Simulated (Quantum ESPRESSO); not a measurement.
**Relaxation of cell and atoms, with input and output: Be**

The run: relaxation of cell and atoms of Be (P6₃/mmc, 2 atoms in the cell). Method and program: Kohn-Sham DFT of a periodic cell, revPBE with rVV10, PseudoDojo 0.4.1 SR PBE standard, no spin polarisation (Quantum ESPRESSO 7.5).

The structure derives from an entry of the Crystallography Open Database.

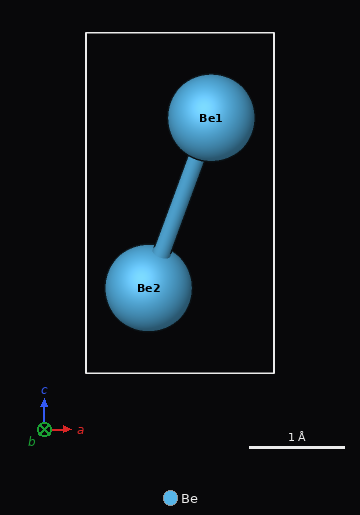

**Figure 1.** The structure (ball-and-stick view of the cell of the calculation, along the b axis; atoms are numbered from 1 in the order of the input). An atom can appear more than once, as a periodic image. Near neighbours in the periodic cell (some may lie outside the picture): Be has 12 Be at 2.23 to 2.29 Å.

## Input
```python
import numpy as np
from ase.calculators.espresso import Espresso, EspressoProfile
from ase.io import read

atoms = read('POSCAR')

input_data = {
    'control': {'calculation': 'scf', 'prefix': 'pwscf', 'outdir': './tmp', 'tprnfor': True, 'tstress': True, 'disk_io': 'low'},
    'system': {'ecutwfc': 88.0, 'nbnd': 9, 'input_dft': 'sla+pw+revx+pbc+vv10', 'occupations': 'smearing', 'smearing': 'fd', 'degauss': 0.00367493},
    'electrons': {'conv_thr': 4e-10, 'electron_maxstep': 120, 'mixing_beta': 0.5},
}
pseudopotentials = {'Be': 'Be.upf'}
profile = EspressoProfile(command='pw.x', pseudo_dir='pseudo')
dft = Espresso(profile=profile, input_data=input_data, pseudopotentials=pseudopotentials, kpts=(13, 13, 8), koffset=(0, 0, 0))
atoms.calc = dft

from ase.optimize import FIRE
from ase.filters import FrechetCellFilter
done = FIRE(FrechetCellFilter(atoms), trajectory='opt.traj').run(fmax=0.02, steps=30)
print('converged', done)
print('cell (A)', np.round(atoms.cell.cellpar(), 5))
print(f'energy {atoms.get_potential_energy():.8f} eV')
print('forces (eV/A)')
print(np.round(atoms.get_forces(), 6))
print('stress (eV/A^3, Voigt)')
print(np.round(atoms.get_stress(), 8))
print(f'Fermi level {dft.get_fermi_level():.4f} eV')
```

## File POSCAR
```
Be
1.0
    2.2853000000      0.0000000000      0.0000000000
   -1.1426500000      1.9791278553      0.0000000000
    0.0000000000      0.0000000000      3.5842000000
Be
2
Direct
    0.6666666667      0.3333333333      0.7500000000
    0.3333333333      0.6666666667      0.2500000000
```

Machine: 1 thread of Arm Neoverse V2, 24 GiB of memory available, shared host.

Command:
```bash
OMP_NUM_THREADS=1 python run.py
```

## The program's output
```
Step          Energy          fmax
FIRE:    0     -760.170582        0.047689
FIRE:    1     -760.170629        0.043671
FIRE:    2     -760.170707        0.035994
FIRE:    3     -760.170793        0.025334
FIRE:    4     -760.170858        0.012621
converged True
cell (A) [  2.2901    2.2901    3.58591  90.       90.      120.     ]
energy -760.17085806 eV
forces (eV/A)
[[ 0. -0.  0.]
 [-0. -0.  0.]]
stress (eV/A^3, Voigt)
[-1.54985e-03 -1.54985e-03  6.97800e-05 -0.00000e+00 -0.00000e+00
  0.00000e+00]
Fermi level 8.4530 eV
```

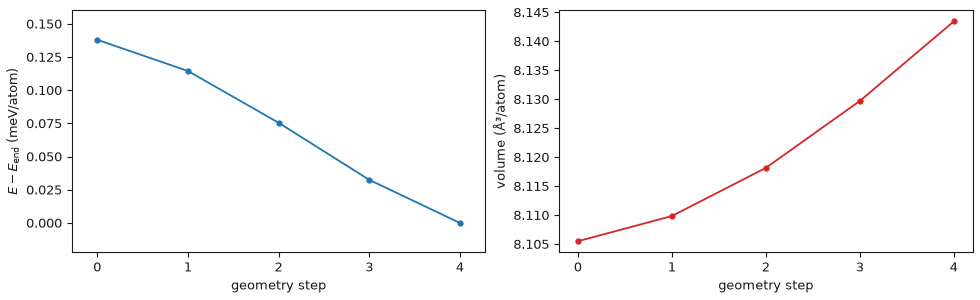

**Figure 2.** Progress of the relaxation, step by step (steps are counted from 0). The energy falls by 0.1 meV per atom in 4 geometry steps. All forces vanish by symmetry, so only the cell relaxes. The atoms keep their places relative to the cell (all moves are under 0.005 Å). The volume changes by +0.5 %, with a = b 2.285 → 2.290 Å (+0.2 %), c 3.584 → 3.586 Å (0.0 %). Among the contacts that change: Be1–Be1 2.285 → 2.290 Å. The space group stays P6_3/mmc (No. 194). (Atoms are counted from 1 in the order of the input.)

## Results in brief

| quantity | value |
| --- | --- |
| outcome | converged |
| space group (tolerance 0.01 Å) | P6₃/mmc (194) |
| electrons treated | 8 |
| free energy | −760.1709 eV |
| Fermi energy | 8.453 eV |
| gap on the k-point mesh | none (metallic) |
| pressure | 0.16 GPa |
| final volume | 16.29 Å³ |
| largest force (length of the vector) at the end | under 0.001 eV/Å |
| final cell | a = 2.290 Å, b = 2.290 Å, c = 3.586 Å, α = 90.00°, β = 90.00°, γ = 120.00° |
| wall time | 60 s |
| peak memory | 0.09 GiB |

Further notes kept with the run: potentials made for another functional; rVV10 parameter b fitted to another functional. Points of doubt noted for this run: potentials made for another functional; rvv10 parameter b fitted to another functional.
